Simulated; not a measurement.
## G0W0 on several functionals: ZnSiAs2 (I-42d)

Aim: G0W0 for ZnSiAs2 (I-42d) on several starting functionals, at one mesh, band count and screening cutoff.

Method: G0W0 on several functionals, plane waves, PAW.

In doubt: masses and optical values from hybrid runs of this build are listed as unsure (steps 3, 4), which bears on the screening that GW takes from such a start.

## (1) The structure

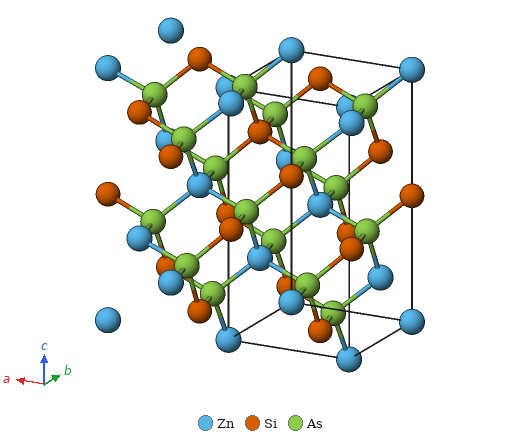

The cell as given, from a free direction (zinc blue, silicon orange, arsenic green). 2×1×1 cells are drawn. This picture shows the conventional cell, with its axes. Bonds to atoms that aren't drawn are left out. Some periodic images of atoms are drawn too.

The cell and positions are those that the Materials Project relaxed with its own functionals (PBE, PBE+U or r2SCAN), kept fixed.

## (2) G0W0 on LDA

G0W0 replaces the xc potential by the self-energy, built once from these orbitals. Only a window of levels is corrected, while the sums run over the empty bands that the input names. This step takes PAW set soft_1 files.

This step: G0W0 on LDA, plane waves, PAW; PAW set soft_1.

input.yaml reads:

```yaml
crystal:
  lattice:
    - [-2.8034814401, 2.8034814401, 5.4693400406]
    - [2.8034814401, -2.8034814401, 5.4693400406]
    - [2.8034814401, 2.8034814401, -5.4693400406]
  atoms:
    - { symbol: Zn, position: [0.0, 0.0, 0.0] }
    - { symbol: Zn, position: [0.75, 0.25, 0.5] }
    - { symbol: Si, position: [0.5, 0.5, 0.0] }
    - { symbol: Si, position: [0.25, 0.75, 0.5] }
    - { symbol: As, position: [0.875, 0.86220828, 0.48720828] }
    - { symbol: As, position: [0.13779172, 0.625, 0.01279172] }
    - { symbol: As, position: [0.61220828, 0.125, 0.98720828] }
    - { symbol: As, position: [0.375, 0.38779172, 0.51279172] }
kpoints:
  mp_grid: { grid: [4, 4, 4] }
hamiltonian:
  xc: lda
  pseudopotentials: { kind: paw, paw: { folder: soft_1 }, xc_functional: pbe }
scf:
  occupations: { method: fixed }
gw:
  n_empty_bands: 438
  ecut_chi: 108
  qp_bands: [v2, c2]
  qp_kpoints: band_edges
  screening: { model: contour_deformation }
```

Launch:

```sh
$ dft run input.yaml --threads 24 --pin off --max-ram 82944MiB --backend cuda --events-out ev --progress --plain --runs-dir out --devices 1 --max-vram 78GiB
```

Numbers of over 12 decimals in the logs are rounded to 6 here.

Output:

```text
GPUs: using 1 of 1 available (devices: 1).
Engine: dft, aarch64-unknown-linux-gnu
Pseudopotentials: kind: paw
Pseudopotential: Zn, paw, valence charge 12, recommended cutoff 420 eV (normal), soft_1/Zn.paw
Pseudopotential: Si, paw, valence charge 4, recommended cutoff 420 eV (normal), soft_1/Si.paw
Pseudopotential: As, paw, valence charge 15, recommended cutoff 420 eV (normal), soft_1/As.paw
Functional definition: SPW92
  exchange = slater_x
  correlation = pw_c
[...]
Crystal: 8 atoms, lattice volume = 171.945 Å³
Basis set: ecut = 420 eV, 3387 PW (Γ)
Bands: 56, of which v1, the nominal top of the filled ones, is band 46 counted from 1 (45 counted from 0)
Symmetry: 8 space group operations
Space group: I-42d (ITA 122), of the structure as read, at distance tolerance 5.6e-5 Å
k-points: 13 of 64 (time reversal used)
Non-local potential: Zn, projectors of the file, l = 0: 2, l = 1: 2, l = 2: 3, l = 3: 1
Non-local potential: Si, projectors of the file, l = 0: 2, l = 1: 2, l = 2: 1
Non-local potential: As, projectors of the file, l = 0: 2, l = 1: 2, l = 2: 3, l = 3: 1
PAW form: soft (Blöchl's): semilocal exchange-correlation on the pseudo side does not see the compensation charge
PAW frozen core: Zn, regenerated for the run's functional, and the local potential with it (the file was generated under x = pbe(κ = 0.804, μ = 0.219515), c = pbe(β = 0.066725))
PAW frozen core: Si, regenerated for the run's functional, and the local potential with it (the file was generated under x = pbe(κ = 0.804, μ = 0.219515), c = pbe(β = 0.066725))
PAW frozen core: As, regenerated for the run's functional, and the local potential with it (the file was generated under x = pbe(κ = 0.804, μ = 0.219515), c = pbe(β = 0.066725))
PAW one-centre angular grid: Zn, 590 points (default); XC on 64 Gauss nodes
PAW one-centre angular grid: Si, 110 points (default); XC on 64 Gauss nodes
PAW one-centre angular grid: As, 590 points (default); XC on 64 Gauss nodes
Initial density: superposition of atomic densities (chi_scale 0.1, normalization cell, long waves kept (reshape's long-wave potential 0.02 eV rms))
Initial wavefunctions: pseudopotential atomic-orbital guess
[...]
Functional: x = slater, c = lda
SCF iter   1: F=—  HF=-26806.511109 eV  |F-HF|=—  |Δ(HF+E_count)|=         —  Δρ=3.88e-2  dr2=2.10e0  ethr=3.10e-3  ⟨swp⟩=5.0  Hψ=2572  notcnv=0  defer=95
preconditioner: auto → Resta (q_TF=auto, 2.458 Å⁻¹)  ε∞=5.2  [insulator: Δε(μ)=1.034 eV  Ē_g=10.023 eV  n_scr=36 (ndim 8)  ℏωp=20.4 eV  f_vac=0.000  ε∞_Penn≈5.2]
SCF iter   2: F=—  HF=-26806.094840 eV  |F-HF|=—  |Δ(HF+E_count)|=   4.16e-1  Δρ=2.01e-2  dr2=6.15e-1  ethr=2.28e-3  ⟨swp⟩=2.0  Hψ=1090  notcnv=0  defer=93
SCF iter   3: F=—  HF=-26806.011010 eV  |F-HF|=—  |Δ(HF+E_count)|=   8.38e-2  Δρ=1.38e-2  dr2=1.98e-1  ethr=6.68e-4  ⟨swp⟩=2.0  Hψ=1008  notcnv=0  defer=90
SCF iter   4: F=—  HF=-26805.912650 eV  |F-HF|=—  |Δ(HF+E_count)|=   9.84e-2  Δρ=3.16e-3  dr2=1.24e-2  ethr=2.15e-4  ⟨swp⟩=2.2  Hψ=1162  notcnv=0  defer=99
SCF iter   5: F=—  HF=-26805.912063 eV  |F-HF|=—  |Δ(HF+E_count)|=   5.87e-4  Δρ=4.04e-4  dr2=3.77e-4  ethr=1.35e-5  ⟨swp⟩=2.5  Hψ=987  notcnv=0  defer=104
SCF iter   6: F=—  HF=-26805.912210 eV  |F-HF|=—  |Δ(HF+E_count)|=   1.47e-4  Δρ=2.31e-4  dr2=8.29e-5  ethr=4.10e-7  ⟨swp⟩=2.0  Hψ=1273  notcnv=0  defer=104
SCF iter   7: F=—  HF=-26805.912194 eV  |F-HF|=—  |Δ(HF+E_count)|=   1.62e-5  Δρ=6.95e-5  dr2=8.90e-6  ethr=9.02e-8  ⟨swp⟩=2.0  Hψ=1280  notcnv=0  defer=71
SCF iter   8: F=—  HF=-26805.912184 eV  |F-HF|=—  |Δ(HF+E_count)|=   9.61e-6  Δρ=2.69e-5  dr2=5.40e-7  ethr=9.68e-9  ⟨swp⟩=2.0  Hψ=1280  notcnv=0  defer=69
SCF iter   9: F=-26805.912185 eV  HF=-26805.912185 eV  |F-HF|=7.62e-9  |Δ(HF+E_count)|=   6.09e-7  Δρ=4.23e-6  dr2=2.26e-8  ethr=1.09e-10  ⟨swp⟩=12.0  Hψ=3451  notcnv=0
SCF 1 converged in 9 iterations: F = -26805.912185 eV  dr2 = 2.26e-8
  greatest PAW one-centre occupation: 0.999 electrons in one spin orbital (limit 2), on the As atom at site 6 (counted from 0), in its partial waves of l = 2
[...]
NSCF: frozen V_eff on 13 k-points
[...]
SCF converged after 9 iterations
[...]
k-point 12: bands = [... 42 lower, 5.4370, 5.4370, 6.1688, 6.1688, 8.6110, 8.6110, 8.7941, 8.7941, ... 6 higher]
--- G₀W₀: contour deformation, 7 samples at zero and on the imaginary axis and 1 off it, 64 q-points, 438 empty bands' worth ---
  eigenvalues of the whole cell's RPA ε∞ on this k-mesh (on a slab, of 1 + 4πα/V) = 15.9593, 15.9593, 17.7693; static W/v taken at q = 0 is 0.060601
  bands read: the sum over 484 bands ends inside a degenerate multiplet in 1 slot, whose members it reads at an even weight; the widest, k=0: bands 484 to 485 (counted from 1) at 1/2 each
  gw.qp_kpoints: band_edges: 8 of 13 stored k-points solved, in 1 pass; an edge of the gap read off the rows below is read off those points alone
    valence top: of the k-points left out ik 10 came nearest to being solved in a further pass, in band 46 (counted from 1, as in the quasiparticle table): it holds the edge there only if its correction is more favourable than any solved in that band by at least 0.689 eV; those differ by 0.067 eV
    conduction bottom: of the k-points left out ik 10 came nearest to being solved in a further pass, in band 47 (counted from 1, as in the quasiparticle table): it holds the edge there only if its correction is more favourable than any solved in that band by at least 0.579 eV; those differ by 0.466 eV
    ik  band        ε_KS         Σx   Σc(E_QP)       V_xc       Z   E_QP_lin       E_QP  E_QP is
     0    45      7.2395   -17.2277     1.0996   -15.8795  0.7621     6.9897     6.9909  root
     0    46      7.3720   -17.2848     1.1057   -15.9250  0.7618     7.1167     7.1180  root
     0    47      8.3123   -11.4139    -3.8294   -15.9383  0.7702     9.0219     9.0072  root
     0    48      8.4416    -7.2454    -3.6951   -11.1577  0.7768     8.6597     8.6588  root
     1    45      6.1358   -16.2909     1.5058   -14.4884  0.7478     5.8369     5.8392  root
     1    46      7.0379   -17.0527     1.2006   -15.5890  0.7597     6.7734     6.7749  root
     1    47      9.0850    -7.8177    -3.8600   -11.9614  0.7718     9.3706     9.3688  root
     1    48      9.5227   -10.0949    -4.0213   -14.5876  0.7569    10.0002     9.9941  root
     2    45      6.7274   -17.0272     1.4253   -15.3086  0.7555     6.4322     6.4341  root
     2    46      6.7274   -17.0272     1.4253   -15.3086  0.7555     6.4322     6.4341  root
     2    47      8.4876    -9.8309    -3.7217   -14.0148  0.7702     8.9548     8.9498  root
     2    48      8.4876    -9.8309    -3.7217   -14.0148  0.7702     8.9548     8.9498  root
     3    45      6.5106   -16.3222     1.2463   -14.8120  0.7560     6.2450     6.2466  root
     3    46      6.9930   -16.8326     1.1669   -15.4076  0.7588     6.7334     6.7348  root
     3    47      9.4464    -8.0570    -3.9803   -12.3263  0.7649     9.7374     9.7354  root
     3    48      9.5846   -10.2678    -4.0276   -14.7973  0.7575    10.0935    10.0864  root
     6    45      6.7338   -16.9657     1.3361   -15.3480  0.7567     6.4503     6.4521  root
     6    46      6.7988   -16.8678     1.2890   -15.3048  0.7568     6.5232     6.5249  root
     6    47      8.8711    -9.6710    -3.8183   -13.9488  0.7675     9.3358     9.3306  root
     6    48      9.1764    -8.4586    -3.8497   -12.6055  0.7674     9.4758     9.4737  root
     8    45      6.5878   -16.2879     1.2038   -14.8193  0.7568     6.3215     6.3230  root
     8    46      6.5878   -16.2879     1.2038   -14.8193  0.7568     6.3215     6.3230  root
     8    47      8.6676    -7.4628    -3.7345   -11.4586  0.7756     8.9302     8.9288  root
     8    48      9.4607    -9.1159    -3.9160   -13.3650  0.7603     9.7966     9.7938  root
     9    45      5.7668   -16.2819     1.6710   -14.3045  0.7445     5.4577     5.4603  root
     9    46      6.7935   -16.8030     1.2586   -15.2751  0.7573     6.5227     6.5242  root
     9    47      8.8503    -7.9832    -3.7651   -12.0086  0.7700     9.1122     9.1107  root
     9    48      9.1458    -8.0157    -3.8561   -12.1528  0.7693     9.4286     9.4268  root
    12    45      6.1688   -16.4531     1.6299   -14.5021  0.7495     5.8449     5.8476  root
    12    46      6.1688   -16.4531     1.6299   -14.5021  0.7495     5.8449     5.8476  root
    12    47      8.6110    -7.6502    -3.6764   -11.5557  0.7753     8.8411     8.8400  root
    12    48      8.6110    -7.6502    -3.6764   -11.5557  0.7753     8.8411     8.8400  root
```

Elapsed: 11 s, on 1 × NVIDIA GB200 (shared by 2 runs) with 24 threads of Arm Neoverse V2, shared host; peak memory 2.2 GiB.

This step gave:

| Item | Value |
| --- | --- |
| bands summed | 484 |
| RPA ε∞ on this mesh (eigenvalues) | 15.96, 15.96, 17.77 |
| plane waves in the screening matrix | 445 |
| q-points in the mesh | 64 |
| G0W0 gap on the mesh | 1.541 eV |
| k of the valence top | 0, 0, 0 |
| k of the conduction bottom | 0, 0, 0 |
| starting gap on the mesh | 0.9403 eV |
| Z at the valence top | 0.7618 |
| Z at the conduction bottom | 0.7768 |
| least direct G0W0 gap on the computed points | 1.541 eV |

The gap on the mesh goes from 0.94 eV to 1.54 eV, a correction of +0.60 eV, though a band edge has moved to another state.

## (3) G0W0 on HSE06

The same correction from a different start measures what one shot leaves open.

This step: G0W0 on HSE06, plane waves, PAW; PAW set soft_1.

input.yaml, as its differences from that of step 2:

```diff
@@ -17,4 +17,4 @@
 hamiltonian:
-  xc: lda
-  pseudopotentials: { kind: paw, paw: { folder: soft_1 }, xc_functional: pbe }
+  xc: hse06
+  pseudopotentials: { kind: paw, paw: { folder: soft_1 } }
 scf:
```

Output:

```text
GPUs: using 1 of 1 available (devices: 1).
[...]
davidson cushion auto → on  (no smearing: the cushion is to keep the highest requested band from converging to the state above it; pin scf.eigensolver.cushion to override)
[...]
Crystal: 8 atoms, lattice volume = 171.945 Å³
Basis set: ecut = 420 eV, 3387 PW (Γ)
Bands: 56, of which v1, the nominal top of the filled ones, is band 46 counted from 1 (45 counted from 0)
[... 1 set-up line as in the run before ...]
[...]
k-points: 13 of 64 (time reversal used)
[...]
SCF iter   1: F=—  HF=-27335.983868 eV  |F-HF|=—  |Δ(HF+E_count)|=         —  Δρ=4.15e-2  dr2=2.08e0  ethr=1.00e-1  ⟨swp⟩=6.6  Hψ=2281  notcnv=0
[...]
SCF iter   2: F=—  HF=-27335.956456 eV  |F-HF|=—  |Δ(HF+E_count)|=   2.74e-2  Δρ=2.21e-2  dr2=6.41e-1  ethr=2.26e-3  ⟨swp⟩=5.2  Hψ=2198  notcnv=0
[...]
SCF iter   7: F=-27335.808211 eV  HF=-27335.808213 eV  |F-HF|=2.39e-6  |Δ(HF+E_count)|=   5.58e-5  Δρ=6.55e-5  dr2=3.62e-6  ethr=2.03e-7  ⟨swp⟩=3.0  Hψ=1813  notcnv=0
SCF 1 stopped early in 7 iterations: F = -27335.808211 eV  dr2 = 3.62e-6
[...]
Exchange kernel: α = 0.2500, screened, ω = 0.2079 Å⁻¹, Wigner–Seitz truncation, v(0) = 1046.6369 eV·Å³, q-mesh 4×4×4, nearest image of the exchange supercell L = 22.43 Å, pair-density grid 24×24×24, without the augmentation charges, whose exchange is taken in its separable form by FFT convolution over the k-point mesh (sized by the pseudopotential files, 40×40×30 at the most), smooth part of the exact exchange by density-matrix convolution in up to 5.42 GiB of GPU memory as planned if the GPU has room (build and FFT work areas not counted)
[...]
hybrid outer 1: dexx = +3.920e-2 eV, tail = 2.81e-4 eV
[...]
SCF 3 converged in 5 iterations: F = -27341.701172 eV  dr2 = 2.85e-8
[...]
hybrid outer 2: dexx = +4.871e-6 eV, tail = 2.09e-7 eV, Δε = 7.10e-3 eV (about 2.89e-4 eV left of the loop's levels)
[...]
k-point 12: bands = [... 42 lower, 5.1579, 5.1579, 5.9354, 5.9354, 9.1880, 9.1880, 9.3782, 9.3782]
  guard bands above this table: 6 of the run's 56 bands. The solve was not asked for them (output.publish_guard_bands: true or output.eigenvalues: true publishes all)
[...]
0    45      7.1055   -16.9959     1.1180   -15.6851  0.7932     6.9123     6.9126  root
     0    46      7.2348   -16.9820     1.1141   -15.6732  0.7932     7.0397     7.0401  root
     0    47      9.0141    -6.8379    -3.5476   -10.2942  0.8067     8.9229     8.9228  root
     0    48      9.2949   -10.8051    -3.7819   -14.7535  0.7995     9.4617     9.4613  root
     1    45      5.9385   -16.0393     1.4434   -14.4001  0.7817     5.7422     5.7427  root
     1    46      6.8867   -16.8504     1.2060   -15.4492  0.7910     6.6911     6.6915  root
     1    47      9.7220    -7.3843    -3.6869   -11.0122  0.8022     9.6629     9.6628  root
     1    48     10.2873    -9.6056    -3.8689   -13.5391  0.7889    10.3519    10.3518  root
[...]
12    45      5.9354   -16.2321     1.5680   -14.4640  0.7822     5.7348     5.7353  root
    12    46      5.9354   -16.2321     1.5680   -14.4640  0.7822     5.7348     5.7353  root
    12    47      9.1880    -7.1648    -3.5496   -10.6346  0.8053     9.1083     9.1082  root
    12    48      9.1880    -7.1648    -3.5496   -10.6346  0.8053     9.1083     9.1082  root
```

The job ended after 35 s (1 × NVIDIA GB200 (shared by 2 runs) with 24 threads; peak memory 2.6 GiB; 1.8 min of CPU time).

Numbers from this step:

| Property | Result |
| --- | --- |
| bands summed | 484 |
| RPA ε∞ on this mesh (eigenvalues) | 9.099, 9.099, 9.307 |
| plane waves in the screening matrix | 445 |
| q-points in the mesh | 64 |
| G0W0 gap on the mesh | 1.883 eV |
| k of the valence top | 0, 0, 0 |
| k of the conduction bottom | 0, 0, 0 |
| starting gap on the mesh | 1.779 eV |
| Z at the valence top | 0.7932 |
| Z at the conduction bottom | 0.8067 |
| least direct G0W0 gap on the computed points | 1.883 eV |

Against the run with 4×4×4 mesh, 438 empty bands, screening to 108 eV, PAW set soft_1 files on LDA, the gap moves by +0.34 eV, while the start moved by +0.84 eV.

## (4) G0W0 on PBE0

This step: G0W0 on PBE0, plane waves, PAW; PAW set soft_1.

input.yaml, as its differences from that of step 3:

```diff
@@ -17,3 +17,3 @@
 hamiltonian:
-  xc: hse06
+  xc: pbe0
   pseudopotentials: { kind: paw, paw: { folder: soft_1 } }
```

Output:

```text
GPUs: using 1 of 1 available (devices: 1).
[...]
Crystal: 8 atoms, lattice volume = 171.945 Å³
Basis set: ecut = 420 eV, 3387 PW (Γ)
Bands: 56, of which v1, the nominal top of the filled ones, is band 46 counted from 1 (45 counted from 0)
[... 1 set-up line as in the run before ...]
[...]
k-points: 13 of 64 (time reversal used)
[...]
1    46      6.5558   -16.8832     1.1477   -15.7921  0.8049     6.6124     6.6124  root
     1    47     10.0506    -7.3632    -3.6008   -10.6686  0.8152     9.7560     9.7553  root
     1    48     10.6195    -9.5847    -3.7865   -13.2070  0.8029    10.4554    10.4551  root
[...]
12    45      5.5815   -16.2515     1.4866   -14.8221  0.7974     5.6386     5.6387  root
    12    46      5.5815   -16.2515     1.4866   -14.8221  0.7974     5.6386     5.6387  root
    12    47      9.5085    -7.1401    -3.4726   -10.2989  0.8180     9.1955     9.1947  root
    12    48      9.5085    -7.1401    -3.4726   -10.2989  0.8180     9.1955     9.1947  root
```

It took 35 s on 1 × NVIDIA GB200 (shared by 2 runs) with 24 threads; peak memory 2.5 GiB.

Numbers from this step:

| Quantity | Value |
| --- | --- |
| bands summed | 484 |
| RPA ε∞ on this mesh (eigenvalues) | 7.847, 7.847, 7.965 |
| plane waves in the screening matrix | 445 |
| G0W0 gap on the mesh | 2.044 eV |
| k of the valence top | 0, 0, 0 |
| k of the conduction bottom | 0, 0, 0 |
| starting gap on the mesh | 2.420 eV |
| least direct G0W0 gap on the computed points | 2.044 eV |

Against the run with 4×4×4 mesh, 438 empty bands, screening to 108 eV, PAW set soft_1 files on HSE06, the gap moves by +0.16 eV, while the start moved by +0.64 eV.

## (5) Side by side

All on the 4×4×4 mesh with 438 empty bands and screening to 108 eV. Times are wall times on 1 × NVIDIA GB200 (shared by 2 runs) with 24 threads of Arm Neoverse V2, shared host, good to a factor of about two.

```tsv
start	starting gap (eV)	shift (eV)	G0W0 gap (eV)	RPA ε∞ (harmonic mean)	Z (valence, conduction)	time
LDA	0.94	+0.60	1.54	16.52	0.76, 0.78	11 s
HSE06	1.78	+0.10	1.88	9.17	0.79, 0.81	35 s
PBE0	2.42	−0.38	2.04	7.89	0.81, 0.82	35 s
```

How the two edges are built up, in eV (the quasiparticle level is the starting level plus Σx plus Σc less Vxc):

```tsv
run	edge	start	Σx	Σc	Vxc	Z	QP
LDA	valence top	7.37	-17.28	1.11	-15.93	0.76	7.12
LDA	conduction bottom	8.44	-7.25	-3.70	-11.16	0.78	8.66
HSE06	valence top	7.23	-16.98	1.11	-15.67	0.79	7.04
HSE06	conduction bottom	9.01	-6.84	-3.55	-10.29	0.81	8.92
PBE0	valence top	6.91	-17.00	1.06	-15.99	0.81	6.96
PBE0	conduction bottom	9.34	-6.83	-3.47	-9.97	0.82	9.01
```

For a hybrid start, Vxc holds its share of exact exchange. Where G0W0 reorders the edges (LDA), the two states listed lie further apart at the start than the starting gap.

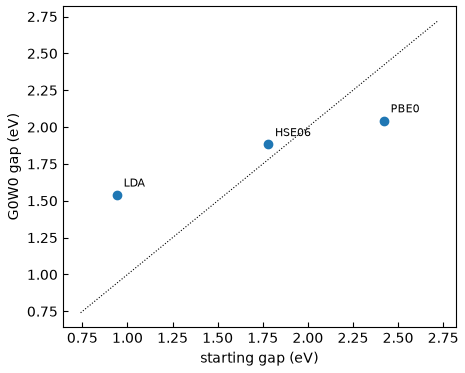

G0W0 gap against starting gap; on the dotted line the correction would vanish.

## (6) Outcome

```json
{"G0W0@LDA": "1.54 eV (start 0.94 eV)", "G0W0@HSE06": "1.88 eV (start 1.78 eV)", "G0W0@PBE0": "2.04 eV (start 2.42 eV)", "known limits": "not at the basis limit; no spin-orbit coupling"}
```

In words: The starting gaps span 1.48 eV and the G0W0 gaps 0.50 eV. Between LDA and PBE0, 0.50 eV of the 1.48 eV survives, 34 %. PBE0 screens less than LDA (ε∞ 7.89 against 16.52). Of the 0.50 eV by which its G0W0 gap is higher, the correlation part gives +0.27 eV, and exchange with the one-particle terms, which follow the orbitals, +0.23 eV. On PBE0 the correction is negative: that start lies above its own G0W0 value. The smallest correction, +0.10 eV, is on HSE06, the start nearest to reproducing itself. Bands and cutoff are finite, so the gap is not at the basis limit. The miss can reach some tenths of an eV and take either sign; the mesh is an error of its own. The program warns that the mesh is coarse for exact exchange, which bears on the hybrid start's gap. The many-body steps are scalar-relativistic: spin-orbit coupling is not in them.

[Paths, hosts, dates, memory and timing lines, banners, echoed tables and standing remarks are left out of the program output.]

[Logs are printed without paths, hosts, clocks, repeated set-up lines and the standing remarks that a program may print on its own settings, such as how far it seeks lower states.]

[Runs of the session that timed out or met a known fault of the program may be left out.]

[Cells called generated may have been cut or substituted from an entry of the Crystallography Open Database or the Materials Project.]

[Hosts, paths, dates, database ids (printed as entryN), source tags and the programs' standing remarks are cut or masked in the printed files.]
